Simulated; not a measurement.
# InSe: the cost of one run

Computed with an electronic-structure code (DFT LDA, scalar-relativistic, plane waves, PAW, unless a step's input says otherwise).

## 1. The system as given

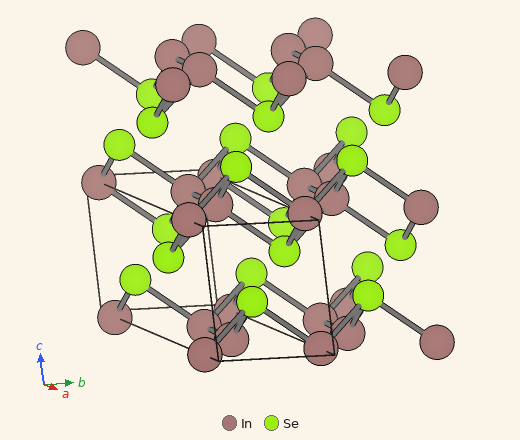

Start, viewed slightly off an axis; indium brown, selenium green. 1×2×2 cells are drawn. The cell drawn here is the conventional one.

Coordinates:

```
In Se
1.0
     5.86790   -2.05500    0.00000
     5.86790    2.05500    0.00000
    -1.59941    0.00000    4.32365
In Se
2 2
Direct
  0.88400 0.88400 0.00500
  0.11600 0.11600 0.99500
  0.66000 0.66000 0.64200
  0.34000 0.34000 0.35800
```

The structure rests on an entry of the Crystallography Open Database; cell or positions may have been set otherwise for this series.

## 2. Cell and atoms relaxed at 0 GPa

input.yaml

```yaml
crystal:
  lattice:
    - [5.8679031274, -2.055, 0.0]
    - [5.8679031274, 2.055, 0.0]
    - [-1.5994149714, 0.0, 4.3236525935]
  atoms:
    - { symbol: In, position: [0.884, 0.884, 0.005] }
    - { symbol: In, position: [0.116, 0.116, 0.995] }
    - { symbol: Se, position: [0.66, 0.66, 0.642] }
    - { symbol: Se, position: [0.34, 0.34, 0.358] }
scf:
  occupations: { method: gaussian, width: 0.05 }
output:
  forces: true
  stress: true
  eigenvalues: true
  write_density: true
  write_potential: true
  elf: true
  volumetric_format: npy
hamiltonian:
  xc: lda
basis:
  ecutwfc: 450
kpoints:
  mp_grid: { grid: [10, 10, 12] }
relax:
  f_tol: 0.004
  max_steps: 60
  cell: { stress_tol: 0.03, p_target: 0 }
```

Command:

```sh
> dft run input.yaml --threads 4 --pin off --max-ram 10240MiB --backend cpu --events-out ev --progress --plain --runs-dir out
```

Q: Estimate wall time and peak memory on 4 threads of Intel Xeon Platinum 8488C (Sapphire Rapids), shared host.

About 2.7 min, with a peak of 1.3 GiB.
